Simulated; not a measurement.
# The vacancy V_Mg in LiMgVO4 (Cmcm) at charge +1

Aim: the structure, spin and electronic states of V_Mg in LiMgVO4 (Cmcm) with charge +1. The model is a cell of 56 host atoms with 1 Mg taken out.

Calculated with an electronic-structure code; plane-wave PAW DFT, PBEsol; relaxation and single points of a defect supercell at fixed charge in a uniform background.

**1. The starting structure**

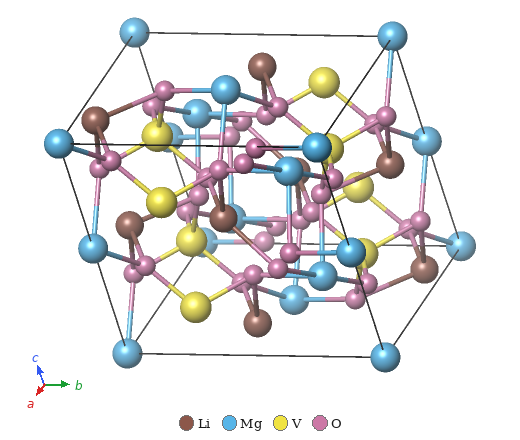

The cell as given, slightly off an axis (lithium brown, magnesium blue, vanadium yellow, oxygen pink). Bonds to atoms that aren't drawn are left out. Some periodic images of atoms are drawn too.

The cell holds 55 atoms: 8 Li, 7 Mg, 8 V and 32 O. Its edges and angles: a = 10.594 Å, b = 8.385 Å, c = 10.248 Å, α = 68.5°, β = 47.4°, γ = 64.1°. It derives from LiMgVO4 (space group Cmcm). Nearest the centre at fractional (0.250, 0.750, 0.750): O25 at 2.08 Å, O41 at 2.08 Å, O33 at 2.12 Å, O51 at 2.12 Å, O47 at 2.12 Å, O29 at 2.12 Å, Mg12 at 3.11 Å, Mg9 at 3.11 Å. The cell carries charge +1.

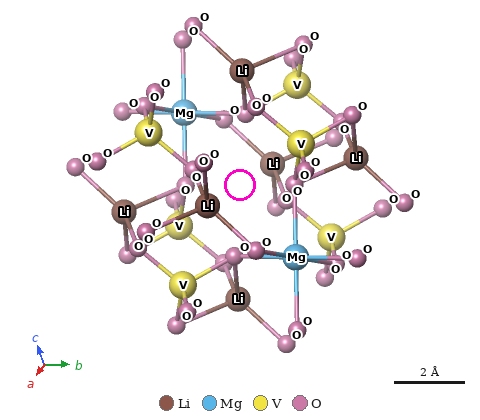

The atoms within 5 Å of the centre. A ring marks the centre wherever it is empty.

The host's dielectric constants go in as inputs: (3.63, 3.69, 3.60) for the electrons alone, (12.15, 8.58, 7.38) with the ions, from a response run on this crystal (DFPT, PBEsol) at that run's own cell.

The cell's shortest repeat is 8.4 Å.

Spin is on, and the cell's moment is fixed at 3 μB.

**2. Relaxing the atoms, PBEsol**

Random displacements of about 0.05 Å break the site symmetry at the start, so that the relaxation can reach a distorted minimum if there is one. Forces are taken at one point at (¼, ¼, ¼). The cell holds 1 electron fewer than the neutral one, with a uniform background that keeps it neutral on the whole. The moment is locked at 3 μB to get this spin state; other moments, where tried, are runs of their own.

File qp1_M3.relax/input.yaml:

```yaml
crystal:
  lattice:
    - [0.0, 8.5717248, 6.22503206]
    - [5.61714234, 0.0, 6.22503206]
    - [5.61714234, 8.5717248, 0.0]
  atoms:
    - { symbol: Li, position: [0.4561773, 0.2938227, 0.2061773] }
    - { symbol: Li, position: [0.4561773, 0.2938227, 0.7061773] }
    - { symbol: Li, position: [0.9561773, 0.7938227, 0.2061773] }
    - { symbol: Li, position: [0.9561773, 0.7938227, 0.7061773] }
    - { symbol: Li, position: [0.0438227, 0.2061773, 0.2938227] }
    - { symbol: Li, position: [0.0438227, 0.2061773, 0.7938227] }
    - { symbol: Li, position: [0.5438227, 0.7061773, 0.2938227] }
    - { symbol: Li, position: [0.5438227, 0.7061773, 0.7938227] }
    - { symbol: Mg, position: [0.0, 0.5, 0.0] }
    - { symbol: Mg, position: [0.0, 0.5, 0.5] }
    - { symbol: Mg, position: [0.5, 0.0, 0.0] }
    - { symbol: Mg, position: [0.5, 0.0, 0.5] }
    - { symbol: Mg, position: [0.25, 0.75, 0.25] }
    - { symbol: Mg, position: [0.25, 0.75, 0.75] }
    - { symbol: Mg, position: [0.75, 0.25, 0.25] }
    - { symbol: Mg, position: [0.75, 0.25, 0.75] }
    - { symbol: V, position: [0.30234376, 0.44765624, 0.05234376] }
    - { symbol: V, position: [0.30234376, 0.44765624, 0.55234376] }
    - { symbol: V, position: [0.80234376, 0.94765624, 0.05234376] }
    - { symbol: V, position: [0.80234376, 0.94765624, 0.55234376] }
    - { symbol: V, position: [0.19765624, 0.05234376, 0.44765624] }
    - { symbol: V, position: [0.19765624, 0.05234376, 0.94765624] }
    - { symbol: V, position: [0.69765624, 0.55234376, 0.44765624] }
    - { symbol: V, position: [0.69765624, 0.55234376, 0.94765624] }
    - { symbol: O, position: [0.35567399, 0.61446977, 0.38553023] }
    - { symbol: O, position: [0.35567399, 0.61446977, 0.88553023] }
    - { symbol: O, position: [0.85567399, 0.11446977, 0.38553023] }
    - { symbol: O, position: [0.85567399, 0.11446977, 0.88553023] }
    - { symbol: O, position: [0.25754378, 0.99245622, 0.26235582] }
    - { symbol: O, position: [0.25754378, 0.99245622, 0.76235582] }
    - { symbol: O, position: [0.75754378, 0.49245622, 0.26235582] }
    - { symbol: O, position: [0.75754378, 0.49245622, 0.76235582] }
    - { symbol: O, position: [0.24245622, 0.50754378, 0.23764418] }
    - { symbol: O, position: [0.24245622, 0.50754378, 0.73764418] }
    - { symbol: O, position: [0.74245622, 0.00754378, 0.23764418] }
    - { symbol: O, position: [0.74245622, 0.00754378, 0.73764418] }
    - { symbol: O, position: [0.36446977, 0.10567399, 0.39432601] }
    - { symbol: O, position: [0.36446977, 0.10567399, 0.89432601] }
    - { symbol: O, position: [0.86446977, 0.60567399, 0.39432601] }
    - { symbol: O, position: [0.86446977, 0.60567399, 0.89432601] }
    - { symbol: O, position: [0.14432601, 0.88553023, 0.11446977] }
    - { symbol: O, position: [0.14432601, 0.88553023, 0.61446977] }
    - { symbol: O, position: [0.64432601, 0.38553023, 0.11446977] }
    - { symbol: O, position: [0.64432601, 0.38553023, 0.61446977] }
    - { symbol: O, position: [0.48764418, 0.26235582, 0.49245622] }
    - { symbol: O, position: [0.48764418, 0.26235582, 0.99245622] }
    - { symbol: O, position: [0.98764418, 0.76235582, 0.49245622] }
    - { symbol: O, position: [0.98764418, 0.76235582, 0.99245622] }
    - { symbol: O, position: [0.01235582, 0.23764418, 0.00754378] }
    - { symbol: O, position: [0.01235582, 0.23764418, 0.50754378] }
    - { symbol: O, position: [0.51235582, 0.73764418, 0.00754378] }
    - { symbol: O, position: [0.51235582, 0.73764418, 0.50754378] }
    - { symbol: O, position: [0.13553023, 0.39432601, 0.10567399] }
    - { symbol: O, position: [0.13553023, 0.39432601, 0.60567399] }
    - { symbol: O, position: [0.63553023, 0.89432601, 0.10567399] }
    - { symbol: O, position: [0.63553023, 0.89432601, 0.60567399] }
  supercell: [1, 1, 1]
  defects: [{ vacancy: 13 }]
total_charge: 1
basis:
  ecutwfc: 420
  xc_grid: 2
hamiltonian:
  xc: pbesol
kpoints:
  mp_grid: { grid: [1, 1, 1], shift: [0.25, 0.25, 0.25] }
magnetization:
  spin_polarized: true
  initial_magnetization: 3
  spin_locking: { lock_magnetization: hard }
scf:
  occupations: { method: fixed }
  max_iter: 100
output:
  forces: true
  charged_corrections: { epsilon: [3.63, 3.69, 3.6], static_epsilon: [12.15, 8.58, 7.38] }
relax:
  f_tol: 0.02
  max_steps: 80
  random_displacement: { amplitude: 0.05, seed: 6125 }
checkpoint:
  write: "../qp1_M3.relax.run"
  compress: false
  write_wavefunctions: true
  write_every: 100000
```

On the command line:

```
> dft run input.yaml --threads 4 --pin off --max-ram 7536MiB --backend cpu --events-out ev --progress --plain --runs-dir out
```

Numbers of over 12 decimals in the logs are rounded to 6 here.

The log of the run:

```text
[... repeated set-up lines and file paths are left out, and long positions are rounded to six places ...]
Engine: dft, aarch64-unknown-linux-gnu
Pseudopotentials: kind: paw
Pseudopotential: Li, paw, valence charge 3, recommended cutoff 420 eV (normal), Li.paw
Pseudopotential: Mg, paw, valence charge 10, recommended cutoff 420 eV (normal), Mg.paw
Pseudopotential: V, paw, valence charge 13, recommended cutoff 420 eV (normal), V.paw
Pseudopotential: O, paw, valence charge 6, recommended cutoff 420 eV (normal), O.paw
Functional definition: PBEsol
  exchange = pbesol_x
  correlation = pbesol_c
Crystal: 55 atoms, lattice volume = 599.453 Å³
Basis set: ecut = 420 eV, 11639 PW (Γ), exchange–correlation on 144×120×144 points (8 copies of the dense FFT grid, shifted against one another)
Bands: 251, of which v1, the nominal top of the filled ones, is band 195 counted from 1 (194 counted from 0)
Symmetry: 1 space group operations
k-points: 1
Non-local potential: Li, projectors of the file, l = 0: 3, l = 1: 2, l = 2: 1
Non-local potential: Mg, projectors of the file, l = 0: 3, l = 1: 2, l = 2: 1
Non-local potential: V, projectors of the file, l = 0: 3, l = 1: 2, l = 2: 3, l = 3: 1
Non-local potential: O, projectors of the file, l = 0: 2, l = 1: 2, l = 2: 1
PAW form: soft (Blöchl's): semilocal exchange-correlation on the pseudo side does not see the compensation charge
PAW frozen core: Mg, regenerated for the run's functional, and the local potential with it (the file was generated under x = pbe(κ = 0.804, μ = 0.219515), c = pbe(β = 0.066725))
PAW frozen core: V, regenerated for the run's functional, and the local potential with it (the file was generated under x = pbe(κ = 0.804, μ = 0.219515), c = pbe(β = 0.066725))
PAW frozen core: O, regenerated for the run's functional, and the local potential with it (the file was generated under x = pbe(κ = 0.804, μ = 0.219515), c = pbe(β = 0.066725))
PAW one-centre angular grid: Li, 110 points (default); XC on 64 Gauss nodes
PAW one-centre angular grid: Mg, 110 points (default); XC on 64 Gauss nodes
PAW one-centre angular grid: V, 590 points (default); XC on 64 Gauss nodes
PAW one-centre angular grid: O, 110 points (default); XC on 64 Gauss nodes
Initial density: superposition of atomic densities (chi_scale 0.1, normalization cell, long waves kept (reshape's long-wave potential 0.38 eV rms))
Starting moments: Σ|m| = 3 μB on 55 of 55 sites
Initial wavefunctions: pseudopotential atomic-orbital guess
Functional: x = pbesol(κ = 0.804, μ = 0.123457), c = pbesol(β = 0.046)
SCF iter   1: F=—  HF=-56110.300683 eV  |F-HF|=—  |Δ(HF+E_count)|=         —  Δρ=7.23e-2 (↑6.02e-2 ↓7.23e-2)  dr2=1.51e2  dr2_m=8.05e-1  M=3.000 μB ∫|m|=3.079 μB  β_m=0.30  ethr=3.10e-3  ⟨swp⟩=4.0  Hψ=1306  notcnv=0  defer=102
preconditioner: auto → Resta (q_TF=auto, 2.539 Å⁻¹)  ε∞=5.9  [insulator: Δε(μ)=0.052 eV  Ē_g=10.928 eV  n_scr=174 (ndim 8)  ℏωp=24.1 eV  f_vac=0.002  ε∞_Penn≈5.9]
spin=Collinear: Resta preconditioning applied to the charge; magnetization (m = ρ↑ − ρ↓) channel mixes plain (no charge-response kernel on spin).
SCF iter   2: F=—  HF=-56098.466501 eV  |F-HF|=—  |Δ(HF+E_count)|=    1.18e1  Δρ=4.10e-2 (↑3.93e-2 ↓4.10e-2)  dr2=3.29e1  dr2_m=4.44e-1  M=3.000 μB ∫|m|=3.127 μB  β_m=0.27  ethr=3.10e-3  ⟨swp⟩=3.0  Hψ=1101  notcnv=0  defer=106
SCF iter   3: F=—  HF=-56094.713092 eV  |F-HF|=—  |Δ(HF+E_count)|=    3.75e0  Δρ=2.59e-2 (↑2.06e-2 ↓2.59e-2)  dr2=1.08e1  dr2_m=4.84e-1  M=3.000 μB ∫|m|=3.215 μB  β_m=0.48  ethr=3.10e-3  ⟨swp⟩=2.0  Hψ=728  notcnv=0  defer=106
SCF iter   4: F=—  HF=-56094.214419 eV  |F-HF|=—  |Δ(HF+E_count)|=   4.99e-1  Δρ=3.51e-2 (↑1.39e-2 ↓3.51e-2)  dr2=1.66e1  dr2_m=1.06e0  M=3.000 μB ∫|m|=3.463 μB  β_m=0.45  ethr=2.77e-3  ⟨swp⟩=3.0  Hψ=609  notcnv=0  defer=106
SCF iter   5: F=—  HF=-56093.463690 eV  |F-HF|=—  |Δ(HF+E_count)|=   7.51e-1  Δρ=2.33e-2 (↑8.26e-3 ↓2.33e-2)  dr2=6.62e0  dr2_m=4.73e-1  M=3.000 μB ∫|m|=3.613 μB  β_m=0.39  ethr=2.77e-3  ⟨swp⟩=2.0  Hψ=660  notcnv=0  defer=105
SCF iter   6: F=—  HF=-56092.909417 eV  |F-HF|=—  |Δ(HF+E_count)|=   5.54e-1  Δρ=9.39e-3 (↑4.46e-3 ↓9.39e-3)  dr2=9.66e-1  dr2_m=7.46e-2  M=3.000 μB ∫|m|=3.598 μB  β_m=0.41  ethr=1.70e-3  ⟨swp⟩=2.0  Hψ=776  notcnv=0  defer=109
SCF iter   7: F=—  HF=-56092.907967 eV  |F-HF|=—  |Δ(HF+E_count)|=   1.45e-3  Δρ=9.64e-3 (↑3.25e-3 ↓9.64e-3)  dr2=1.03e0  dr2_m=9.32e-2  M=3.000 μB ∫|m|=3.652 μB  β_m=0.37  ethr=2.48e-4  ⟨swp⟩=2.0  Hψ=865  notcnv=0  defer=109
SCF iter   8: F=—  HF=-56092.890148 eV  |F-HF|=—  |Δ(HF+E_count)|=   1.78e-2  Δρ=7.15e-3 (↑2.09e-3 ↓7.15e-3)  dr2=4.80e-1  dr2_m=6.24e-2  M=3.000 μB ∫|m|=3.687 μB  β_m=0.38  ethr=2.48e-4  ⟨swp⟩=2.0  Hψ=515  notcnv=0  defer=109
SCF iter   9: F=—  HF=-56092.902791 eV  |F-HF|=—  |Δ(HF+E_count)|=   1.26e-2  Δρ=6.23e-3 (↑1.49e-3 ↓6.23e-3)  dr2=3.81e-1  dr2_m=4.48e-2  M=3.000 μB ∫|m|=3.705 μB  β_m=0.32  ethr=1.23e-4  ⟨swp⟩=2.0  Hψ=425  notcnv=0  defer=109
SCF iter  10: F=—  HF=-56092.900069 eV  |F-HF|=—  |Δ(HF+E_count)|=   2.72e-3  Δρ=4.07e-3 (↑1.12e-3 ↓4.07e-3)  dr2=1.71e-1  dr2_m=1.81e-2  M=3.000 μB ∫|m|=3.722 μB  β_m=0.27  ethr=9.80e-5  ⟨swp⟩=1.5  Hψ=403  notcnv=0  defer=107
SCF iter  11: F=—  HF=-56092.897085 eV  |F-HF|=—  |Δ(HF+E_count)|=   2.98e-3  Δρ=3.02e-3 (↑8.24e-4 ↓3.02e-3)  dr2=8.69e-2  dr2_m=1.17e-2  M=3.000 μB ∫|m|=3.738 μB  β_m=0.24  ethr=4.39e-5  ⟨swp⟩=2.0  Hψ=427  notcnv=0  defer=107
SCF iter  12: F=—  HF=-56092.898118 eV  |F-HF|=—  |Δ(HF+E_count)|=   1.03e-3  Δρ=1.87e-3 (↑6.20e-4 ↓1.87e-3)  dr2=3.02e-2  dr2_m=4.28e-3  M=3.000 μB ∫|m|=3.749 μB  β_m=0.22  ethr=2.23e-5  ⟨swp⟩=2.0  Hψ=405  notcnv=0  defer=108
SCF iter  13: F=—  HF=-56092.898490 eV  |F-HF|=—  |Δ(HF+E_count)|=   3.72e-4  Δρ=9.73e-4 (↑4.76e-4 ↓9.73e-4)  dr2=6.20e-3  dr2_m=1.50e-3  M=3.000 μB ∫|m|=3.752 μB  β_m=0.41  ethr=7.77e-6  ⟨swp⟩=1.5  Hψ=402  notcnv=0  defer=106
SCF iter  14: F=—  HF=-56092.901900 eV  |F-HF|=—  |Δ(HF+E_count)|=   3.41e-3  Δρ=9.70e-4 (↑3.27e-4 ↓9.70e-4)  dr2=8.81e-3  dr2_m=9.90e-4  M=3.000 μB ∫|m|=3.757 μB  β_m=0.33  ethr=1.59e-6  ⟨swp⟩=2.5  Hψ=747  notcnv=0  defer=108
SCF iter  15: F=—  HF=-56092.901671 eV  |F-HF|=—  |Δ(HF+E_count)|=   2.30e-4  Δρ=4.71e-4 (↑2.16e-4 ↓4.71e-4)  dr2=1.76e-3  dr2_m=3.28e-4  M=3.000 μB ∫|m|=3.761 μB  β_m=0.34  ethr=1.59e-6  ⟨swp⟩=1.5  Hψ=530  notcnv=0  defer=108
SCF iter  16: F=—  HF=-56092.902001 eV  |F-HF|=—  |Δ(HF+E_count)|=   3.31e-4  Δρ=2.59e-4 (↑7.63e-5 ↓2.59e-4)  dr2=5.71e-4  dr2_m=9.40e-5  M=3.000 μB ∫|m|=3.761 μB  β_m=0.32  ethr=4.53e-7  ⟨swp⟩=2.0  Hψ=558  notcnv=0  defer=109
[...]
SCF iter   1: F=—  HF=-56094.575457 eV  |F-HF|=—  |Δ(HF+E_count)|=         —  Δρ=1.44e-3 (↑3.57e-4 ↓1.44e-3)  dr2=1.27e-2  dr2_m=2.89e-3  M=3.000 μB ∫|m|=3.654 μB  β_m=0.30  ethr=2.51e-5  ⟨swp⟩=4.0  Hψ=828  notcnv=0  defer=109
SCF iter   2: F=—  HF=-56094.574997 eV  |F-HF|=—  |Δ(HF+E_count)|=   4.60e-4  Δρ=6.98e-4 (↑3.67e-4 ↓6.98e-4)  dr2=1.59e-3  dr2_m=7.88e-4  M=3.000 μB ∫|m|=3.654 μB  β_m=0.32  ethr=3.26e-6  ⟨swp⟩=2.0  Hψ=529  notcnv=0  defer=108
SCF iter   3: F=—  HF=-56094.575192 eV  |F-HF|=—  |Δ(HF+E_count)|=   1.95e-4  Δρ=5.25e-4 (↑2.22e-4 ↓5.25e-4)  dr2=8.67e-4  dr2_m=4.97e-4  M=3.000 μB ∫|m|=3.654 μB  β_m=0.51  ethr=4.09e-7  ⟨swp⟩=2.0  Hψ=601  notcnv=0  defer=94
SCF iter   4: F=—  HF=-56094.575488 eV  |F-HF|=—  |Δ(HF+E_count)|=   2.96e-4  Δρ=2.18e-4 (↑1.18e-4 ↓2.18e-4)  dr2=6.41e-4  dr2_m=3.91e-5  M=3.000 μB ∫|m|=3.653 μB  β_m=0.42  ethr=2.23e-7  ⟨swp⟩=2.0  Hψ=754  notcnv=0  defer=96
SCF iter   5: F=—  HF=-56094.575431 eV  |F-HF|=—  |Δ(HF+E_count)|=   5.71e-5  Δρ=5.42e-5 (↑4.41e-5 ↓5.42e-5)  dr2=3.33e-5  dr2_m=4.48e-6  M=3.000 μB ∫|m|=3.652 μB  β_m=0.47  ethr=1.65e-7  ⟨swp⟩=2.0  Hψ=598  notcnv=0  defer=93
SCF iter   6: F=—  HF=-56094.576246 eV  |F-HF|=—  |Δ(HF+E_count)|=   8.15e-4  Δρ=5.12e-5 (↑2.52e-5 ↓5.12e-5)  dr2=2.48e-5  dr2_m=3.55e-6  M=3.000 μB ∫|m|=3.652 μB  β_m=0.48  ethr=8.57e-9  ⟨swp⟩=2.0  Hψ=597  notcnv=0  defer=93
SCF iter   7: F=—  HF=-56094.576247 eV  |F-HF|=—  |Δ(HF+E_count)|=   7.43e-7  Δρ=3.88e-5 (↑1.47e-5 ↓3.88e-5)  dr2=1.52e-5  dr2_m=1.77e-6  M=3.000 μB ∫|m|=3.652 μB  β_m=0.42  ethr=6.38e-9  ⟨swp⟩=2.0  Hψ=554  notcnv=0  defer=93
SCF iter   8: F=—  HF=-56094.576246 eV  |F-HF|=—  |Δ(HF+E_count)|=   4.71e-7  Δρ=9.65e-6 (↑7.14e-6 ↓9.65e-6)  dr2=9.28e-7  dr2_m=1.92e-7  M=3.000 μB ∫|m|=3.652 μB  β_m=0.44  ethr=3.90e-9  ⟨swp⟩=2.0  Hψ=533  notcnv=0  defer=93
SCF iter   9: F=—  HF=-56094.576246 eV  |F-HF|=—  |Δ(HF+E_count)|=   1.74e-7  Δρ=5.03e-6 (↑3.89e-6 ↓5.03e-6)  dr2=2.68e-7  dr2_m=4.40e-8  M=3.000 μB ∫|m|=3.652 μB  β_m=0.54  ethr=2.39e-10  ⟨swp⟩=2.0  Hψ=599  notcnv=0  defer=93
SCF iter  10: F=—  HF=-56094.576246 eV  |F-HF|=—  |Δ(HF+E_count)|=   6.08e-8  Δρ=3.50e-6 (↑2.12e-6 ↓3.50e-6)  dr2=1.40e-7  dr2_m=1.70e-8  M=3.000 μB ∫|m|=3.652 μB  β_m=0.57  ethr=2.57e-11  ⟨swp⟩=3.0  Hψ=1199  notcnv=0
SCF iter  11: F=-56094.576246 eV  HF=-56094.576246 eV  |F-HF|=3.99e-8  |Δ(HF+E_count)|=   2.37e-8  Δρ=1.63e-6 (↑1.56e-6 ↓1.63e-6)  dr2=5.49e-8  dr2_m=1.77e-9  M=3.000 μB ∫|m|=3.652 μB  ethr=2.57e-11  ⟨swp⟩=3.0  Hψ=1200  notcnv=0
SCF 11 converged in 11 iterations: F = -56094.576246 eV  dr2 = 5.49e-8
relax step  11: F+E_penalty+E_count = -56094.57624629 eV  Δ(F+E_penalty+E_count) = -3.033e-4 eV  max|allowed force component| = 1.528e-2 eV/Å  Δτ_max = 0.0186 Å  (11 SCF iters, accepted)
NSCF: frozen V_eff on 1 k-points
the band table was solved once a step of the walk had ended and its energy, with any forces and stress, was formed, with the checks that follow a solve (2064 applications of the Hamiltonian). They found nothing against the state; [...]
SCF converged after 11 iterations
Stability checked in part: among states of this total moment the steps that led to this state did not find it unstable. No probe was made; neither looks for a lower state of another moment (fixed_total_moment; see scf.lower_state_search)
Magnetization: 3.0000 μB (196.0000 up, 193.0000 down)
Absolute magnetization: 3.6543 μB (∫|ρ↑−ρ↓|, with the PAW one-centre terms)
Spin contamination: 0.0177 ħ² per cell (⟨S²⟩ above its minimum at these occupations)
Per-site moments (μB) at R_I (Å): [(-0.000403629, 0.783855), (-0.000368065, 0.790845), (-0.000936417, 0.788438), [... 52 left out ...]
Free energy (F): -56094.576246 eV
Harris-Foulkes:  -56094.576246 eV  (|F-HF|=3.99e-8)
Internal energy: -56094.576246 eV  (E = F + TS)
E sigma→0 (E₀):  -56094.576246 eV
Fermi energy:    4.638545 (↑ 4.615716, ↓ 4.638545) eV
--- Per-component energies (eV) ---
  E_band       = -5668.339199
  E_kinetic    = 8988.799775
  E_local      = -35871.580333  (includes V_loc(G=0)·N_el)
  E_nonlocal   = 1557.899535
  E_hartree    = 13644.775260
  E_xc         = -3646.979541
  E_vxc        = -4672.559499  (∫ρ·V_xc dr)
  E_paw        = -15665.042140  (= ΣΔE_a)
  E_vpaw       = -2960.532261  (= ΣTr[D̂ρ^β])
  E_aug_tail   = 0.080413  (compensation charges beyond the density's cutoff)
  E_ewald      = -25105.267897
  E_core_change = 2.738682  (= ΣΔE_core)
  E_smearing   = -0.000000  (= −TS)
  E_closure    = -0.000000  (closes the sum)
  E_deformation_potential = 15.270058  (in the stress; not in F)
  Σ components = -56094.576246   (vs F -56094.576246, Δ=0.00e0)
--- Forces (eV/Å), atoms counted from 1 ---
  atom   1  Li     0.00145534    -0.00299966     0.00258874
  atom   2  Li     0.00059718    -0.00050215    -0.00228596
  [... 1 atom left out ...]
  atom   4  Li    -0.00347846    -0.00003919     0.00883598
  [... 3 atoms left out ...]
  atom   8  Li    -0.00033611     0.00041237    -0.00159424
  atom   9  Mg    -0.00216994    -0.00276720    -0.00537530
  [... 2 atoms left out ...]
  atom  12  Mg    -0.00411908     0.00235405     0.00361798
  [... 12 atoms left out ...]
  atom  25  O     -0.00637142     0.00095681    -0.00057833
  [... 3 atoms left out ...]
  atom  29  O      0.00297876    -0.00171757    -0.00234626
  [... 3 atoms left out ...]
  atom  33  O      0.00078956     0.00121337     0.00225135
  [... 7 atoms left out ...]
  atom  41  O      0.01075881    -0.00756487    -0.00082491
  [... 5 atoms left out ...]
  atom  47  O      0.00591152    -0.00585156     0.00726342
  [... 3 atoms left out ...]
  atom  51  O     -0.00120063    -0.00001595    -0.00153032
  [... 4 atoms left out ...]
  max |Σ_I F_I| component: 1.19e-4 eV/Å
--- Charged-cell corrections in eV (Makov–Payne, q = +1.000 e, ε = [12.150, 8.580, 7.380]) ---
  F (periodic)     = -56094.576246  (uncorrected; the corrections below are reported, never added to it)
  E_corr1          = +0.266744  (monopole, q²α_M/2ε̄L, of the cell on which ε is isotropic)
  F Makov-Payne    = -56094.309502  (F + E_corr1; no measured alignment; for a localised charge, not one spread in a band: unchecked)
  no potential alignment in this run, which stands beside a crystal: run the host's input off dft write-host-input, and read the two finished runs by dft place-levels (neither reads a slab, a wire or a sheet, whose cell leaves a vacuum)
--- Band table (eV) ---
  k-point 0 ↑: bands = ["-67.1837", "-67.1420", "-67.0558", "-66.9638", [... 243 left out ...] "14.8033", "14.9778", "15.0518", "15.2398"]
  k-point 0 ↓: bands = ["-67.1838", "-67.1420", "-67.0562", "-66.9644", [... 243 left out ...] "14.8515", "15.0105", "15.0939", "15.2798"]
--- Relaxed structure (11 steps of the walk, 11 accepted, 0 SCFs on fresh bases) ---
  F+E_penalty+E_count = -56094.57624629 eV   max|allowed force component| = 1.528e-2 eV/Å
  atoms:
    - { symbol: Li, position: [0.459968, 0.286578, 0.209787] }
    - { symbol: Li, position: [0.457573, 0.294092, 0.704902] }
    [... 1 atom left out ...]
    - { symbol: Li, position: [0.953588, 0.787608, 0.708732] }
    [... 3 atoms left out ...]
    - { symbol: Li, position: [0.551745, 0.708500, 0.785848] }
    - { symbol: Mg, position: [0.006533, 0.500988, -0.002784] }
    [... 2 atoms left out ...]
    - { symbol: Mg, position: [0.496552, -0.001907, 0.499913] }
    [... 12 atoms left out ...]
    - { symbol: O, position: [0.349922, 0.633808, 0.909068] }
    [... 3 atoms left out ...]
    - { symbol: O, position: [0.264283, 1.019643, 0.755564] }
    [... 3 atoms left out ...]
    - { symbol: O, position: [0.240604, 0.477911, 0.743959] }
    [... 7 atoms left out ...]
    - { symbol: O, position: [0.119824, 0.899477, 0.621168] }
    [... 5 atoms left out ...]
    - { symbol: O, position: [0.961947, 0.756792, 1.016955] }
    [... 3 atoms left out ...]
    - { symbol: O, position: [0.538601, 0.744117, 0.478815] }
    [... 4 atoms left out ...]
```

Run time: 3.5 min. Hardware: 4 threads of Arm Neoverse V1, shared host; peak memory 2 GiB.

(Continued in part 2 of 2.)

[Logs are printed without paths, hosts, clocks, repeated set-up lines and the standing remarks that a program may print on its own settings, such as how far it seeks lower states.]

[Hosts, paths, dates, database ids (printed as entryN), source tags and the programs' standing remarks are cut or masked in the printed files.]

[A defect's name tells the site on which it was built; relaxed atoms can leave that site.]

[For some hosts the program warned that the k-mesh of the response run may be too coarse for force constants and the static dielectric constant; such warnings are not shown here.]
